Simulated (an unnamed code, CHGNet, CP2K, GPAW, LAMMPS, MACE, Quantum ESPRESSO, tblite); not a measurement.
# Quantum ESPRESSO on liquid Na(Cl,I) at 1300 K (64 atoms): settings compared

How far do other settings of Quantum ESPRESSO move the forces in liquid Na(Cl,I) at 1300 K (64 atoms)? One run of the same program serves as the yardstick.

Program: Quantum ESPRESSO 7.5. Level of theory: the method is named at each step. Results are calculated unless marked as measured.

## (1) The starting structure

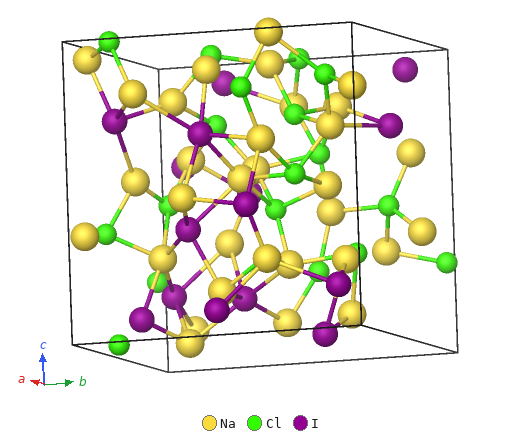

The cell as given, from a free direction (sodium yellow, chlorine green, iodine purple). Bonds to atoms that aren't drawn are left out. Some periodic images of atoms are drawn too.

The cell holds 64 atoms: 32 Na, 17 Cl and 15 I. Cell: a = 13.814 Å, b = 13.814 Å, c = 13.814 Å, α = 90.0°, β = 90.0°, γ = 90.0°. 64 atoms (32 Na, 17 Cl, 15 I) placed at random at 2.04 g/cm³, melted at 1800 K for 10 ps at fixed volume with the Lennard-Jones and Coulomb ion parameters for SPC/E (Joung and Cheatham, J. Phys. Chem. B 112, 9020 (2008)), full charges. Snapshot at the end of a hold of 20 ps at 1300 K and fixed volume.

The yardstick, on the same geometry:

| Property | Result |
| --- | --- |
| method | Kohn-Sham DFT, PBE, SSSP efficiency 1.3.0 pseudopotentials, plane waves (Quantum ESPRESSO 7.5); sssp-pbe-1.3.0-efficiency, cutoffs 45/360 Ry, Γ point |
| r.m.s. force component | 0.246 eV/Å |
| longest force | 0.756 eV/Å |
| pressure | -0.909 GPa |
| gap (highest filled to lowest empty level) | 1.978 eV |
| time | 3.4 min on 4 MPI ranks of Arm Neoverse V1, shared host |
| CPU time | 13 min |

## (2) PBE, sssp-1.3.0-efficiency, 45/360 Ry, paro

Method: Kohn-Sham DFT, PBE, SSSP efficiency 1.3.0 pseudopotentials, plane waves.

Input file pw.in:

```
&control
  calculation = 'scf'
  pseudo_dir = './pseudo'
  outdir = './tmp'
  disk_io = 'none'
  tprnfor = .true.
  tstress = .true.
/
&system
  ibrav = 0
  nat = 64
  ntyp = 3
  ecutwfc = 45
  ecutrho = 360
  nosym = .true.
  occupations = 'smearing'
  smearing = 'fd'
  degauss = 0.003675
/
&electrons
  conv_thr = 3.2e-07
  electron_maxstep = 100
  mixing_beta = 0.4
  mixing_mode = 'plain'
  diagonalization = 'paro'
/
ATOMIC_SPECIES
Na 22.990 Na.upf
Cl 35.450 Cl.upf
I 126.904 I.upf
CELL_PARAMETERS angstrom
13.81440 0.00000 0.00000
0.00000 13.81440 0.00000
0.00000 0.00000 13.81440
ATOMIC_POSITIONS crystal
Na 0.29931 0.19981 0.65917
Na 0.51559 0.73994 0.52292
Na 0.29170 0.32124 0.37706
Na 0.93833 0.69220 0.99302
Na 0.38375 0.73981 0.79510
Na 0.86930 0.63890 0.25539
Na 0.61228 0.24694 0.81940
Na 0.47919 0.23542 0.03666
Na 0.95071 0.97895 0.79725
Na 0.91408 0.36777 0.46844
Na 0.98249 0.23145 0.81427
Na 0.22352 0.65274 0.46732
Na 0.89543 0.02151 0.36474
Na 0.31976 0.99631 0.37064
Na 0.18612 0.52400 0.82554
Na 0.37923 0.44867 0.60612
Na 0.65020 0.48765 0.54823
Na 0.64927 0.40833 0.18178
Na 0.54037 0.17082 0.31386
Na 0.65452 0.84152 0.25967
Na 0.52649 0.55690 0.93305
Na 0.82134 0.43470 0.89602
Na 0.68597 0.81125 0.70094
Na 0.05918 0.11636 0.12547
Na 0.57012 0.09511 0.57006
Na 0.51974 0.60060 0.27009
Na 0.37166 0.76183 0.10865
Na 0.21431 0.48676 0.11252
Na 0.09847 0.79789 0.33886
Na 0.88631 0.63586 0.64922
Na 0.77637 0.01009 0.95872
Na 0.19038 0.92382 0.64675
Cl 0.23770 0.85655 0.47277
Cl 0.08600 0.00106 0.28906
Cl 0.69996 0.57060 0.27566
Cl 0.82369 0.84396 0.85429
Cl 0.47273 0.54432 0.45901
Cl 0.47280 0.81820 0.29725
Cl 0.41000 0.15600 0.50225
Cl 0.63502 0.00935 0.39712
Cl 0.63605 0.39176 0.96220
Cl 0.99122 0.60819 0.81209
Cl 0.43517 0.33572 0.75289
Cl 0.29611 0.58317 0.97004
Cl 0.57336 0.65250 0.75686
Cl 0.71797 0.69426 0.54511
Cl 0.21283 0.60018 0.27462
Cl 0.28990 0.64108 0.65308
Cl 0.92397 0.13642 0.99765
I 0.16697 0.35515 0.55240
I 0.83653 0.87179 0.15811
I 0.70135 0.31447 0.38678
I 0.96767 0.49223 0.08491
I 0.82574 0.40802 0.68494
I 0.57459 0.73387 0.02657
I 0.97568 0.60684 0.42661
[... 4 atom lines left out ...]
I 0.63668 0.12338 0.10740
I 0.06678 0.09912 0.66415
I 0.45479 0.94272 0.71168
I 0.17803 0.28374 0.91879
K_POINTS gamma
```

Run with:

```sh
$ OMP_NUM_THREADS=1 mpirun -np 4 pw.x -in pw.in > output.txt
```

Log:

```text
Program PWSCF
     gamma-point specific algorithms are used
     one sub-group per band group will be used
     scalapack distributed-memory algorithm (size of sub-group:  2*  2 procs)
     Parallelization info
     sticks:   dense  smooth     PW     G-vecs:    dense   smooth      PW
     Min        4880    2436    609               513153   181431   22670
     Max        4882    2440    612               513158   181436   22674
     Sum       19525    9753   2441              2052625   725735   90687
     bravais-lattice index     =            0
     lattice parameter (alat)  =      26.1054  a.u.
     unit-cell volume          =   17790.6855 (a.u.)^3
     number of atoms/cell      =           64
     number of atomic types    =            3
     number of electrons       =       512.00
     number of Kohn-Sham states=          307
     kinetic-energy cutoff     =      45.0000  Ry
     charge density cutoff     =     360.0000  Ry
     scf convergence threshold =      3.2E-07
     mixing beta               =       0.4000
     number of iterations used =            8  plain     mixing
     Exchange-correlation= SLA  PW   PBX  PBC
                           (   1   4   3   4   0   0   0)
     crystal axes: (cart. coord. in units of alat)
               a(1) = (   1.000000   0.000000   0.000000 )
               a(2) = (   0.000000   1.000000   0.000000 )
               a(3) = (   0.000000   0.000000   1.000000 )
     reciprocal axes: (cart. coord. in units 2 pi/alat)
               b(1) = (  1.000000  0.000000  0.000000 )
               b(2) = (  0.000000  1.000000  0.000000 )
               b(3) = (  0.000000  0.000000  1.000000 )
     PseudoPot. # 1 for Na:
     Pseudo is Ultrasoft, Zval =  9.0
     PseudoPot. # 2 for Cl:
     Pseudo is Ultrasoft + core correction, Zval =  7.0
     PseudoPot. # 3 for I :
     Pseudo is Projector augmented-wave + core cor, Zval =  7.0
     atomic species   valence    mass     pseudopotential
     Na                9.00    22.99000     Na( 1.00)
     Cl                7.00    35.45000     Cl( 1.00)
     I                 7.00   126.90400     I ( 1.00)
     No symmetry found
   Cartesian axes
     number of k points=     1  Fermi-Dirac smearing, width (Ry)=  0.0037
                       cart. coord. in units 2pi/alat
        k(    1) = (   0.0000000   0.0000000   0.0000000), wk =   2.0000000
     Dense  grid:  1026313 G-vectors     FFT dimensions: ( 160, 160, 160)
     Smooth grid:   362868 G-vectors     FFT dimensions: ( 120, 120, 120)
     Initial potential from superposition of free atoms
     starting charge     511.7974, renormalised to     512.0000
     negative rho (up, down):  2.561E-01 0.000E+00
     Starting wfcs are  288 randomized atomic wfcs +   19 random wfcs
     Self-consistent Calculation
     iteration #  1     ecut=    45.00 Ry     beta= 0.40
     ParO style diagonalization
     Threshold (ethr) on eigenvalues was too large:
     Diagonalizing with lowered threshold
     ParO style diagonalization
     negative rho (up, down):  2.606E-01 0.000E+00
     total energy              =   -9306.66736292 Ry
     estimated scf accuracy    <       2.56947933 Ry
     iteration #  2     ecut=    45.00 Ry     beta= 0.40
     ParO style diagonalization
     negative rho (up, down):  2.540E-01 0.000E+00
     total energy              =   -9306.97146996 Ry
     estimated scf accuracy    <       0.24043297 Ry
     iteration #  3     ecut=    45.00 Ry     beta= 0.40
     ParO style diagonalization
     negative rho (up, down):  2.474E-01 0.000E+00
     total energy              =   -9306.99573733 Ry
     estimated scf accuracy    <       0.05200723 Ry
     iteration #  4     ecut=    45.00 Ry     beta= 0.40
     ParO style diagonalization
     negative rho (up, down):  2.465E-01 0.000E+00
     total energy              =   -9307.00151564 Ry
     estimated scf accuracy    <       0.00271894 Ry
     iteration #  5     ecut=    45.00 Ry     beta= 0.40
     ParO style diagonalization
     negative rho (up, down):  2.466E-01 0.000E+00
     total energy              =   -9307.00257770 Ry
     estimated scf accuracy    <       0.00018572 Ry
     iteration #  6     ecut=    45.00 Ry     beta= 0.40
     ParO style diagonalization
     negative rho (up, down):  2.469E-01 0.000E+00
     total energy              =   -9307.00288192 Ry
     estimated scf accuracy    <       0.00003040 Ry
     iteration #  7     ecut=    45.00 Ry     beta= 0.40
     ParO style diagonalization
     negative rho (up, down):  2.469E-01 0.000E+00
     total energy              =   -9307.00298512 Ry
     estimated scf accuracy    <       0.00000200 Ry
     iteration #  8     ecut=    45.00 Ry     beta= 0.40
     ParO style diagonalization
     negative rho (up, down):  2.469E-01 0.000E+00
     End of self-consistent calculation
          k = 0.0000 0.0000 0.0000 ( 45344 PWs)   bands (ev):
   -52.7259 -52.4410 -51.9556 -51.9281 -51.9096 -51.7650 -51.7398 -51.7032
   -51.6880 -51.5970 -51.5855 -51.3985 -51.3971 -51.3299 -51.3188 -51.2880
   -51.2718 -51.2541 -51.2024 -51.1715 -51.1625 -51.1193 -51.0882 -51.0856
   -51.0777 -51.0154 -50.9733 -50.8956 -50.8046 -50.7879 -50.7773 -50.6351
   -24.6689 -24.6333 -24.5838 -24.3680 -24.3502 -24.3258 -23.8898 -23.8788
   -23.8679 -23.8627 -23.8363 -23.8332 -23.8207 -23.8126 -23.7846 -23.7175
   -23.6689 -23.6536 -23.6530 -23.6511 -23.6485 -23.6349 -23.6223 -23.6211
   -23.5897 -23.5870 -23.5732 -23.5336 -23.5259 -23.4953 -23.4951 -23.4934
   -23.4817 -23.3342 -23.3339 -23.3198 -23.3024 -23.2955 -23.2893 -23.2666
   -23.2651 -23.2457 -23.2341 -23.2331 -23.2229 -23.2224 -23.2100 -23.2097
   -23.2057 -23.2016 -23.1803 -23.1599 -23.1537 -23.1413 -23.1279 -23.1043
   -23.0952 -23.0928 -23.0906 -23.0873 -23.0743 -23.0719 -23.0627 -23.0573
[...]
4.0627   4.1299   4.1768   4.2068   4.2435   4.3818   4.4074   4.5446
     4.5663   4.6333   4.6895   4.7439   4.7809   4.8407   4.8956   4.9320
     5.0146   5.0598   5.0679   5.1204   5.2016   5.2619   5.3064   5.3238
     5.3560   5.4370   5.4710   5.5135   5.5670   5.6018   5.6484   5.7113
     5.7775   5.8392   5.8924   5.9475   5.9698   6.0189   6.0428   6.0685
     6.1418   6.1880   6.2169
     the Fermi energy is     1.3415 ev
!    total energy              =   -9307.00304172 Ry
     estimated scf accuracy    <       0.00000026 Ry
     smearing contrib. (-TS)   =      -0.00000000 Ry
     internal energy E=F+TS    =   -9307.00304171 Ry
     The total energy is F=E-TS. E is the sum of the following terms:
     one-electron contribution =   -3573.11280830 Ry
     hartree contribution      =    1885.94383006 Ry
     xc contribution           =   -1246.98260507 Ry
     ewald contribution        =   -1564.95859523 Ry
     one-center paw contrib.   =   -4807.89286317 Ry
     convergence has been achieved in   8 iterations
     negative rho (up, down):  2.469E-01 0.000E+00
     Forces acting on atoms (cartesian axes, Ry/au):
     atom    1 type  1   force =    -0.00078184    0.00455660    0.01143157
     atom    2 type  1   force =    -0.00105121   -0.00714593   -0.00138404
     atom    3 type  1   force =     0.00726036   -0.00900544   -0.01170491
     atom    4 type  1   force =     0.00412882    0.01408135   -0.02019720
     atom    5 type  1   force =     0.00753553   -0.00335885    0.00225223
     atom    6 type  1   force =    -0.00427637    0.00209665   -0.02243700
     atom    7 type  1   force =    -0.00041386    0.01062672   -0.00213800
     atom    8 type  1   force =    -0.02149602    0.01017489    0.00450681
     atom    9 type  1   force =     0.00892246   -0.01421492    0.01994883
     atom   10 type  1   force =     0.00001196    0.00948482    0.00531327
     atom   11 type  1   force =     0.00437143   -0.00106190    0.01573801
     atom   12 type  1   force =     0.00671273   -0.01000874    0.00190551
[...]
atom   60 type  3   force =    -0.01775852    0.01518519   -0.01328635
     atom   61 type  3   force =     0.00416944   -0.00006876    0.00001117
     atom   62 type  3   force =     0.00561890   -0.00282060   -0.01813441
     atom   63 type  3   force =     0.00096741   -0.00351977   -0.00886080
     atom   64 type  3   force =    -0.00163069    0.01100568   -0.00407221
     Total force =     0.132619     Total SCF correction =     0.001269
     Computing stress (Cartesian axis) and pressure
     negative rho (up, down):  2.469E-01 0.000E+00
          total   stress  (Ry/bohr**3)                   (kbar)     P=       -9.11
  -0.00005937   0.00000629  -0.00001061           -8.73        0.92       -1.56
   0.00000629  -0.00006184  -0.00000717            0.92       -9.10       -1.05
  -0.00001061  -0.00000717  -0.00006460           -1.56       -1.05       -9.50
     Message from routine punch:
     Nothing written, as per user request (disk_io='none')
```

Run time: 7.1 min. Hardware: 4 MPI ranks of Arm Neoverse V1, shared host; peak memory 5.1 GiB; 28 min of CPU time.

Banners, paths, timers and routine set-up lines are dropped from the logs unmarked, and long logs keep their key lines alone; longer cuts are marked.

Numbers from this run, and their distance from the reference:

| Item | Value |
| --- | --- |
| r.m.s. force component | 0.2461 eV/Å |
| r.m.s. difference of force components | 0.466 meV/Å |
| longest difference of force vectors | 1.803 meV/Å |
| force difference over r.m.s. force | 0.1893 % |
| slope of forces against the reference's | 1 |
| correlation of force components | 1 |
| gap (highest filled to lowest empty level) | 1.979 eV |
| gap difference | 0.0003 eV |
| pressure | -0.911 GPa |
| pressure difference | -0.002 GPa |
| energy less the same-level run's | 0 meV/atom |
| r.m.s. force difference from the same-level run | 0.465 meV/Å |

Length of the force difference by element (eV/Å):

```csv
element,atoms,mean,most
Cl,17,9.0e-4,0.0018
I,15,4.0e-4,6.0e-4
Na,32,8.0e-4,0.0016
```

Levels nearest the highest filled one (eV from it): -1.00, -0.92, -0.90, -0.80, -0.68, -0.60, -0.59, -0.44, -0.34, -0.30, -0.19, 0.00, 1.98, 2.77, 3.06, 3.15, 3.31, 3.36, 3.54, 3.59, 3.71, 3.78, 3.83, 3.86.

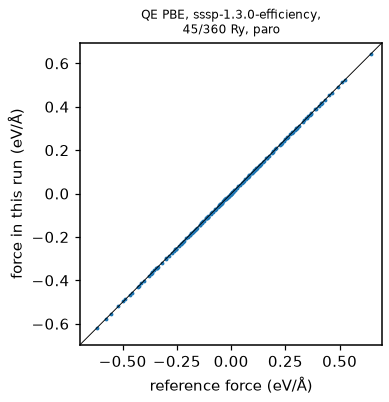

Force components against those of the reference; the line marks equality.

A closer look about Na25, picked at random: 9 atoms, nearest first, numbered in the order of the input, with positions taken from that point.

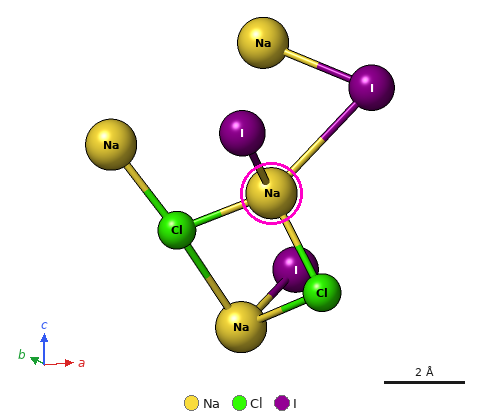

The atoms of the table, within 4.3 Å (arrows a, b, c point along x, y, z); some may hide others; the central atom is ringed.

```csv
atom,x,y,z,distance (Å),Fx,Fy,Fz (eV/Å)
Na25,0.00,0.00,0.00,0.00,0.35,-0.41,-0.03
Cl39,-2.21,0.84,-0.94,2.55,-0.37,0.30,-0.38
Cl40,0.90,-1.18,-2.39,2.81,0.30,0.08,0.21
I63,-1.59,-2.11,1.96,3.29,0.02,-0.09,-0.23
I60,2.68,-0.02,2.52,3.67,-0.46,0.39,-0.34
Na19,-0.41,1.05,-3.54,3.71,-0.02,-0.34,-0.04
Na7,0.58,2.10,3.44,4.07,-0.01,0.27,-0.05
Na1,-3.74,1.45,1.23,4.20,-0.02,0.12,0.29
I52,1.81,3.03,-2.53,4.35,0.22,-0.05,0.26
```

Forces lie 0.19 % from the reference's, at 2.1 times its CPU time.

## (3) PBE, gbrv-1.5, 40/200 Ry

Method: Kohn-Sham DFT, PBE, GBRV 1.5 ultrasoft pseudopotentials, plane waves.

The pseudopotential files are exchanged too: ./pseudo now holds the set gbrv-pbe-1.5.

Edit pw.in of step 2 so:

```diff
@@ -12,4 +12,4 @@
   ntyp = 3
-  ecutwfc = 45
-  ecutrho = 360
+  ecutwfc = 40
+  ecutrho = 200
   nosym = .true.
@@ -24,3 +24,3 @@
   mixing_mode = 'plain'
-  diagonalization = 'paro'
+  diagonalization = 'david'
 /
```

Log:

```text
[banner, memory and clock lines left out]
Program PWSCF
     gamma-point specific algorithms are used
     one sub-group per band group will be used
[... lines left out ...]
     total energy              =   -4608.07416495 Ry
[... lines left out ...]
     c_bands:  1 eigenvalues not converged
[... lines left out ...]
     total energy              =   -4608.07902959 Ry
[... lines left out ...]
     total energy              =   -4608.07903280 Ry
[... lines left out ...]
     the Fermi energy is     1.3439 ev
!    total energy              =   -4608.07903363 Ry
[... lines left out ...]
     The total energy is F=E-TS. E is the sum of the following terms:
[... lines left out ...]
     convergence has been achieved in   9 iterations
[... lines left out ...]
     atom    1 type  1   force =    -0.00075009    0.00456952    0.01144140
     atom    2 type  1   force =    -0.00103414   -0.00722266   -0.00139931
     atom    3 type  1   force =     0.00724902   -0.00900004   -0.01174843
[...]
atom   63 type  3   force =     0.00096784   -0.00349180   -0.00887648
     atom   64 type  3   force =    -0.00162935    0.01100171   -0.00408496
     Total force =     0.132787     Total SCF correction =     0.000489
     Computing stress (Cartesian axis) and pressure
     negative rho (up, down):  2.471E-01 0.000E+00
          total   stress  (Ry/bohr**3)                   (kbar)     P=       -8.77
  -0.00005711   0.00000630  -0.00001064           -8.40        0.93       -1.56
   0.00000630  -0.00005950  -0.00000719            0.93       -8.75       -1.06
  -0.00001064  -0.00000719  -0.00006231           -1.56       -1.06       -9.17
     Message from routine punch:
     Nothing written, as per user request (disk_io='none')
```

The job ended after 2.8 min (4 MPI ranks; peak memory 2.6 GiB; 11 min of CPU time).

Compared with the plane-wave run:

- r.m.s. force component: 0.2464 eV/Å
- r.m.s. difference of force components: 1.293 meV/Å
- longest difference of force vectors: 5.257 meV/Å
- force difference over r.m.s. force: 0.5256 %
- slope of forces against the reference's: 1.002
- correlation of force components: 1
- gap (highest filled to lowest empty level): 1.974 eV
- gap difference: -0.0043 eV
- pressure: -0.8773 GPa
- pressure difference: 0.0317 GPa

Against the first run (0.19 %), the force difference from the reference is 0.53 %, at 0.40 times the CPU time.

## (4) Side by side

Differences are against the plane-wave reference, forces as r.m.s. over components; share is that over the reference's r.m.s. force, slope the least-squares factor from reference forces to these. Total energies of different programs have different zeros and aren't compared.

```csv
run,"Δ force, r.m.s. (meV/Å)",share (%),slope,Δ pressure (GPa),Δ gap (eV),cores,CPU time,memory (GiB)
reference,-,-,-,-,-,4,13 min,5.1
"QE PBE, sssp-1.3.0-efficiency, 45/360 Ry, paro",0.466,0.189,1.000,-0.002,3.0e-4,4,28 min,5.1
"QE PBE, gbrv-1.5, 40/200 Ry",1.29,0.526,1.002,0.0317,-0.0043,4,11 min,2.6
```

CPU time is summed over cores on a shared host, where runs went side by side, so it is rough. Symmetry, cutoffs, thresholds, outputs and thread counts weren't matched or tuned between programs; memory under MPI is the largest rank's times the ranks.

Within one program, basis, potentials and functional, energies share a zero. Each run against its twin at the usual cutoff or grid and solver:

```csv
run,twin,Δ energy (meV/atom),"Δ force, r.m.s. (meV/Å)",CPU time over the twin's
"QE PBE, sssp-1.3.0-efficiency, 45/360 Ry, paro","sssp-1.3.0-efficiency, 45/360 Ry",0,0.465,2.1
```

## (5) What came out

| Item | Value |
| --- | --- |
| nearest in forces | QE PBE, sssp-1.3.0-efficiency, 45/360 Ry, paro, 0.19 % |
| its CPU time | 28 min |

PBE on plane waves or a grid with other potentials, cutoffs or grids differs from the reference by 0.53 % (QE PBE, gbrv-1.5, 40/200 Ry) of the r.m.s. force; this holds the reference's own error, so differences of a few per cent don't tell which side is nearer the exact PBE result. With the reference's own potentials and cutoffs, another solver or threshold moves forces by 0.19 % (QE PBE, sssp-1.3.0-efficiency, 45/360 Ry, paro). None of the electronic-structure runs in the table takes under half the reference's CPU time of 13 min; they take 0.85 to 2.1 times as much. PBE gaps agree with the reference's 1.98 eV within 0.005 eV. The reference's pressure holds the uncorrected Pulay stress of its 45 Ry basis, so small pressure differences, and their order, may be the reference's own error. The frame stands for 1300 K, but pressures are static and levels are smeared at 580 K. The network of bonds at the start is that of the classical potential that made the cell, and needn't be the one that DFT or experiment would give. The ion parameters were fitted for water, not for melts, so the starting structure of this cell may lie well off the real melt's. The electronic-structure runs sample only Γ, in a cell whose shortest periodic width is 14 Å. Spin–orbit coupling is left out, which matters for the levels of the heavy elements.

[Also dropped from logs without a mark: logging warnings of Python, and SIESTA's first energy breakdown and zero terms.]

[Logs are printed without paths, hosts, clocks, repeated set-up lines and the standing remarks that a program may print on its own settings, such as how far it seeks lower states.]

[Hosts, paths, dates, database ids (printed as entryN), source tags and the programs' standing remarks are cut or masked in the printed files.]
